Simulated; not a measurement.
# Charge states of Cs_Ca in CaF₂

Cs on a Ca site (Cs_Ca) in CaF₂ (Fm3̄m), in a supercell of 81 atoms. The energies are PBEsol results of an electronic-structure code. Formation energies are given with chemical potentials of the pure elements. For Ca that is the Ca-rich limit. Other conditions shift all charge states alike, by an amount that depends on the compounds of Cs too. The solid line is the lowest formation energy, dotted lines continue each charge state, and the slope is the charge.

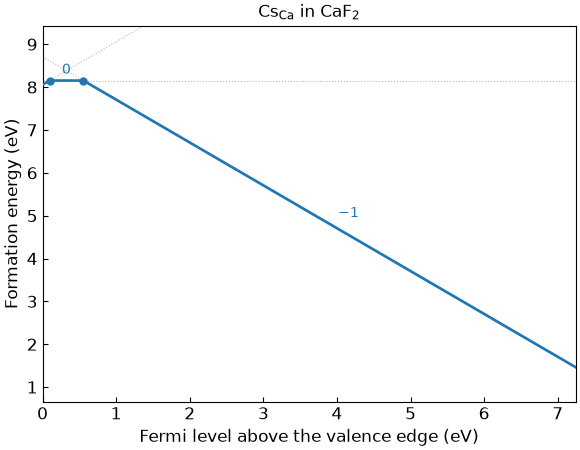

As the Fermi level rises through the gap, the lowest state goes +1 → 0 → −1. The transition levels are ε(+1/0) = 0.09 eV and ε(0/−1) = 0.55 eV, counted from the valence edge. ε(+1/0) lies so close to a band edge that a cell of 81 atoms can't tell it from a shallow level.

| charge state | formation energy at the valence edge (eV) | at the conduction edge (eV) |
| --- | --- | --- |
| +1 | 8.06 | 15.30 |
| 0 | 8.15 | 8.15 |
| −1 | 8.71 | 1.46 |

Charge states from +1 to −1 were run. Charged states carry corrections for the periodic images and the potential's zero, of up to 0.29 eV. The gap of 7.25 eV is that of PBEsol, which is as a rule too small; with a hybrid functional levels can move by an eV or more too. The chemical potential of Cs is that of the pure element; where a compound with the host's elements holds it more firmly, the true limit is lower, which raises all these energies alike and leaves the levels alone.

Unless a measurement is named, the values are calculated.

Wall times in the study that this comes from, which may hold more runs than are used here, all on 4 threads of Arm Neoverse V2, shared host:

| run | level | formula | atoms | charge | k-mesh | cutoff | runs | wall time |
| --- | --- | --- | --- | --- | --- | --- | --- | --- |
| relaxation of atoms | PBEsol | CsCa26F54 | 81 | -1 | 1×1×1 | 420 eV | 1 | 99 s |
| relaxation of atoms | PBEsol, spin-polarised | CsCa26F54 | 81 | 0 | 1×1×1 | 420 eV | 1 | 12 min |
| relaxation of atoms | PBEsol | CsCa26F54 | 81 | +1 | 1×1×1 | 420 eV | 1 | 4.8 min |
| relaxation of atoms | PBEsol, spin-polarised | CsCa26F54 | 81 | +1 | 1×1×1 | 420 eV | 1 | 5.9 min |
| relaxation of atoms | PBEsol | CaF2 | 3 in the unit cell | 0 | 1×1×1 | 420 eV | 1 | 23 s |
| SCF and bands | PBEsol | CaF2 | 3 | 0 | 9×9×9 | 420 eV | 2 | 0.85 s each |
| SCF, from a saved state | PBEsol | CsCa26F54 | 81 | -1 | 2×2×2 | 420 eV | 1 | 2.3 min |
| SCF, from a saved state | PBEsol, spin-polarised | CsCa26F54 | 81 | 0 | 2×2×2 | 420 eV | 3 | 5.8 to 7.5 min each |
| SCF and fields at the nuclei, from a saved state | PBEsol, spin-polarised | CsCa26F54 | 81 | 0 | 2×2×2 | 420 eV | 1 | 5.9 min |
| SCF, from a saved state | PBEsol | CsCa26F54 | 81 | +1 | 2×2×2 | 420 eV | 1 | 2.2 min |
| SCF and fields at the nuclei, from a saved state | PBEsol, spin-polarised | CsCa26F54 | 81 | +1 | 2×2×2 | 420 eV | 1 | 4.8 min |
| SCF | PBEsol | CaF2 | 81 | 0 | 2×2×2 | 420 eV | 1 | 37 s |
| place-levels (post-processing) | PBEsol | CsCa26F54 | 81 | 0 | – | – | 1 | 0.53 s |

Each time is that of one step. Some steps read the files of earlier runs, which need not all be listed here.
